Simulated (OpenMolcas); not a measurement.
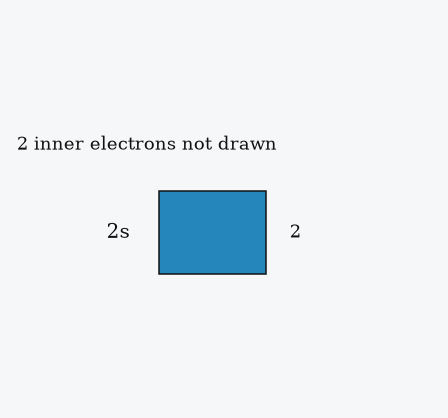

The outer shells of the leading configuration of the lowest level: a box for each of the 2l + 1 orbitals, shaded by the share of the shell that is filled, with the electron count at the right.

**Run report: Be, multiconfigurational calculation**

Be. Computed at this level: state-averaged CASSCF, active space 2 electrons in the shells 2s 2p, basis ANO-L-VDZP, non-relativistic scalar Hamiltonian, spin-orbit coupling by RASSI with atomic mean-field integrals (OpenMolcas).

## The program's output (extracts)
```
--- SEWARD ---
Basis set label: BE.ANO-L...3S2P1D.

      Electronic valence basis set:
      ------------------
      Associated Effective Charge   4.000000 au
      Associated Actual Charge      4.000000 au
      Nuclear Model: Point charge

      Shell  nPrim  nBasis  Cartesian Spherical Contaminant
         s      14       3        X
         p       9       2        X
         d       4       1                 X
                  Atomic mean-field integrals
--- RASSCF ---
Wave function specifications:
      -----------------------------

      Number of closed shell electrons           2
      Number of electrons in active shells       2
      Max number of holes in RAS1 space          0
      Max nr of electrons in RAS3 space          0
      Number of inactive orbitals                1
      Number of active orbitals                  4
      Number of secondary orbitals               9
      Spin quantum number                      0.0
      State symmetry                             1
Orbital specifications:
      -----------------------

      Symmetry species                           1   2
                                                ag  au
      Frozen orbitals                            0   0
      Inactive orbitals                          1   0
      Active orbitals                            1   3
      RAS1 orbitals                              0   0
      RAS2 orbitals                              1   3
      RAS3 orbitals                              0   0
      Secondary orbitals                         6   3
      Deleted orbitals                           0   0
      Number of basis functions                  8   6
      Number of CSFs                             7
      Number of root(s) required                 1
      Iter CI   SX   CI       RASSCF       Energy    max ROT     max BLB   max BLB  Level Ln srch  Step   QN
          iter iter root      energy       change     param      element    value   shift minimum  type update
 Nr of preliminary CI iterations:   1
        1   1    4    1   -14.61201475    0.00E+00  -1.24E-01*   1   2 1  1.06E-02*  0.00   0.00    SX    NO
        2   1    4    1   -14.61596126   -3.95E-03* -3.86E-02    2   3 1  9.68E-03*  0.00   0.00    SX    NO
        3   1    4    1   -14.61648287   -5.22E-04* -1.59E-02    2   3 1  3.01E-03*  0.00   0.00    SX    NO
        4   1    4    1   -14.61656060   -7.77E-05* -6.30E-03    2   3 1  1.14E-03*  0.00   0.00    SX    NO
        5   1    4    1   -14.61657268   -1.21E-05* -4.10E-03    2   3 1  4.43E-04*  0.00   1.66    LS   YES
        6   1    3    1   -14.61657494   -2.26E-06* -8.15E-05    2   3 1 -1.63E-05   0.00   1.01    QN   YES
        7   1    2    1   -14.61657494   -1.29E-09   1.87E-06    1   3 1 -5.05E-06   0.00   1.01    QN   YES
      Convergence after  7 iterations
        8   1    2    1   -14.61657494   -6.66E-12   1.87E-06    1   3 1 -4.02E-07   0.00   1.01    QN   YES
      Natural orbitals and occupation numbers for root  1
      sym 1:   1.803660
      sym 2:   0.065447   0.065447   0.065447
::    RASSCF root number  1 Total energy:    -14.61657494
--- RASSCF ---
Wave function specifications:
      -----------------------------

      Number of closed shell electrons           2
      Number of electrons in active shells       2
      Max number of holes in RAS1 space          0
      Max nr of electrons in RAS3 space          0
      Number of inactive orbitals                1
      Number of active orbitals                  4
      Number of secondary orbitals               9
      Spin quantum number                      1.0
      State symmetry                             2
Orbital specifications:
      -----------------------

      Symmetry species                           1   2
                                                ag  au
      Frozen orbitals                            0   0
      Inactive orbitals                          1   0
      Active orbitals                            1   3
      RAS1 orbitals                              0   0
      RAS2 orbitals                              1   3
      RAS3 orbitals                              0   0
      Secondary orbitals                         6   3
      Deleted orbitals                           0   0
      Number of basis functions                  8   6
      Number of CSFs                             3
      Number of root(s) required                 3
      Iter CI   SX   CI       RASSCF       Energy    max ROT     max BLB   max BLB  Level Ln srch  Step   QN
          iter iter root      energy       change     param      element    value   shift minimum  type update
 Nr of preliminary CI iterations:   1
        1   1    5    0   -14.50420711    0.00E+00   8.28E-02    1   2 1 -5.84E-02*  0.28   0.00    SX    NO
        2   1    4    0   -14.50997493   -5.77E-03*  3.52E-02    1   2 1 -6.21E-03*  0.24   0.00    SX    NO
        3   1    3    0   -14.51089655   -9.22E-04*  1.46E-02    2   3 1  2.53E-03*  0.23   0.00    SX    NO
        4   1    3    0   -14.51106224   -1.66E-04*  6.11E-03    2   3 1  1.42E-03*  0.23   0.00    SX    NO
        5   1    3    0   -14.51109316   -3.09E-05*  4.64E-03    2   3 1  7.37E-04*  0.23   1.77    LS   YES
        6   1    3    0   -14.51110039   -7.23E-06* -3.24E-04    2   3 1  2.19E-04*  0.22   1.02    QN   YES
        7   1    3    0   -14.51110048   -9.89E-08* -1.82E-04    2   3 1  7.78E-05   0.22   1.56    LS   YES
        8   1    3    0   -14.51110050   -1.47E-08* -4.60E-05    1   2 1 -1.86E-05   0.22   1.00    QN   YES
        9   1    2    0   -14.51110050   -7.43E-10  -9.09E-07    1   2 1 -2.35E-06   0.22   1.03    QN   YES
      Convergence after  9 iterations
       10   1    2    0   -14.51110050   -1.64E-12  -9.09E-07    1   2 1 -1.81E-07   0.22   1.03    QN   YES
      Natural orbitals and occupation numbers for root  1
      sym 1:   1.000000
      sym 2:   1.000000   0.000000   0.000000
      Natural orbitals and occupation numbers for root  2
      sym 1:   1.000000
      sym 2:   0.000000   1.000000   0.000000
      Natural orbitals and occupation numbers for root  3
      sym 1:   1.000000
      sym 2:   0.000000   0.000000   1.000000
::    RASSCF root number  1 Total energy:    -14.51110050
::    RASSCF root number  2 Total energy:    -14.51110050
::    RASSCF root number  3 Total energy:    -14.51110050
--- RASSI ---
SPIN-FREE ENERGIES:
  (Shifted by EMIN (a.u.) =        -14.6165749423)

 SF State       Relative EMIN(au)   Rel lowest level(eV)    D:o, cm**(-1)      L_eff

     1             0.0000000000        0.0000000000              0.0000         0.0
     2             0.1054744421        2.8701057834          23148.9643         1.0
     3             0.1054744421        2.8701057834          23148.9643         1.0
     4             0.1054744421        2.8701057834          23148.9643         1.0
     Dipole printing threshold changed to   1.00000000E+00

++ Dipole transition strengths (spin-free states):
   -----------------------------------------------
     for osc. strength at least  1.00000000E+00

  ( Max oscillator strength is only    0.0000000000000000      )
--
Eigenvalues of complex Hamiltonian:
   -----------------------------------
  (Shifted by EMIN (a.u.) =        -14.6165749423)

 SO State       Relative EMIN(au)   Rel lowest level(eV)    D:o, cm**(-1)     J-value

     1             0.0000000000        0.0000000000              0.0000         0.0
     2             0.1054659826        2.8698755878          23147.1076         0.0
     3             0.1054702123        2.8699906856          23148.0360         0.6
     4             0.1054702123        2.8699906856          23148.0360         0.6
     5             0.1054702123        2.8699906856          23148.0360         1.0
     6             0.1054786719        2.8702208812          23149.8926         1.8
     7             0.1054786719        2.8702208812          23149.8926         2.0
     8             0.1054786719        2.8702208812          23149.8926         1.8
     9             0.1054786719        2.8702208812          23149.8926         1.0
    10             0.1054786719        2.8702208812          23149.8926         1.0
Weights of the five most important spin-orbit-free states for each spin-orbit state.

 SO State  Total energy (au)           Spin-free states, spin, and weights
 -------------------------------------------------------------------------------------------------------
    1         0.000000       1 0.0  1.0000    4 1.0  0.0000    3 1.0  0.0000    2 1.0  0.0000
    2         0.105466       3 1.0  0.3333    2 1.0  0.3333    4 1.0  0.3333    1 0.0  0.0000
    3         0.105470       4 1.0  0.5000    3 1.0  0.4964    2 1.0  0.0036    1 0.0  0.0000
    4         0.105470       4 1.0  0.5000    2 1.0  0.4964    3 1.0  0.0036    1 0.0  0.0000
    5         0.105470       3 1.0  0.5000    2 1.0  0.5000    4 1.0  0.0000    1 0.0  0.0000
    6         0.105479       4 1.0  0.5000    3 1.0  0.2923    2 1.0  0.2077    1 0.0  0.0000
    7         0.105479       4 1.0  0.6667    3 1.0  0.1667    2 1.0  0.1667    1 0.0  0.0000
    8         0.105479       4 1.0  0.5000    2 1.0  0.2923    3 1.0  0.2077    1 0.0  0.0000
    9         0.105479       3 1.0  0.5000    2 1.0  0.5000    4 1.0  0.0000    1 0.0  0.0000
   10         0.105479       3 1.0  0.5000    2 1.0  0.5000    4 1.0  0.0000    1 0.0  0.0000
 -------------------------------------------------------------------------------------------------------
```

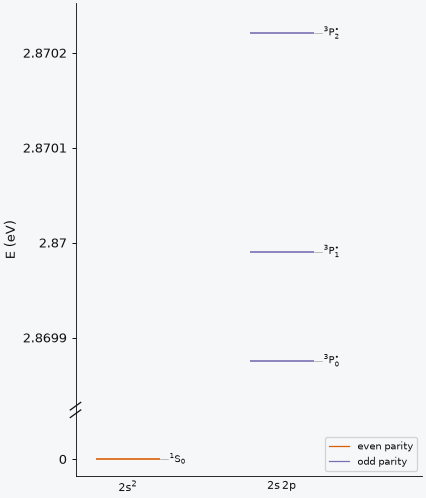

Level diagram of Be I (neutral beryllium). The lowest level is 2s² ¹S₀. The first excited level, 2s 2p ³P°₀, lies at 2.87 eV. It is also the lowest level of opposite parity. The leading LS term holds 100 % of a level on average.

```csv
Configuration,Level,E (eV),Landé g
2s²,¹S₀,0,–
2s 2p,³P°₀,2.870,–
2s 2p,³P°₁,2.870,1.501
2s 2p,³P°₂,2.870,1.501
```

## Input
```
&GATEWAY
Coord
1

Be 0.0 0.0 0.0
Basis=ANO-L-VDZP
Group=XYZ
NoMove
AngMom=0.0 0.0 0.0
AMFI
&SEWARD
&RASSCF
FileOrb=start.orb
Symmetry=1
Spin=1
nActEl=2 0 0
Inactive=1 0
Ras2=1 3
CIRoot=1 1 1
SDav=7
CIMx=300
Iter=120 100
PrWF=0.3
OrbListing=Nothing
MaxOrb=0
Atom
>>> COPY $Project.JobIph JOB001
&RASSCF
FileOrb=start.orb
Symmetry=2
Spin=3
nActEl=2 0 0
Inactive=1 0
Ras2=1 3
CIRoot=3 3 1
SDav=3
CIMx=300
Iter=120 100
PrWF=0.3
OrbListing=Nothing
MaxOrb=0
Atom
>>> COPY $Project.JobIph JOB002
&RASSI
NrOfJobIphs=2 1 3
1
1 2 3
IphNames
JOB001
JOB002
EJob
SpinOrbit
DIPRint=1.0
SOCoupling=1000.0
Subsets=2
MEES
Property=10
'ANGMOM' 1 'ANGMOM' 2 'ANGMOM' 3 'MLTPL  1' 1 'MLTPL  1' 2 'MLTPL  1' 3
'AMFI' 1 'AMFI' 2 'AMFI' 3 'MLTPL  2' 6
SOProperty=3
'ANGMOM' 1 'ANGMOM' 2 'ANGMOM' 3
```

The file start.orb holds starting orbitals from an earlier step. A driver script formed the levels outside the program, from RASSI's spin-orbit matrix and the active-space energies, averaged over the components of each term or state.

Command:
```bash
OMP_NUM_THREADS=1 MOLCAS_MEM=2252 MOLCAS_PROJECT=a pymolcas a.inp > a.log  # once for each step of the input, in one work folder
```

## Results in brief

- outcome: converged
- lowest level: 2s² ¹S₀
- first excited level: 2s 2p ³P°₀, 23,147 cm⁻¹ (measured: 21,978)
- energy of the lowest spin-free term: −14.61657 hartree
- energy of the lowest spin-orbit level: −14.61657 hartree
- largest spread among components of a term: 0.0 cm⁻¹
- hardware: 1 thread of Intel Xeon @ 2.50GHz (Skylake/Cascade Lake), 192 GiB of memory available, shared host
- wall time: 13 s

## Remarks

Without dynamic correlation the gaps between configurations can be off by an electronvolt or more. Caveats: only configurations of the active space are included; spin-free states above about 59,000 cm⁻¹ are left out of the spin-orbit step.
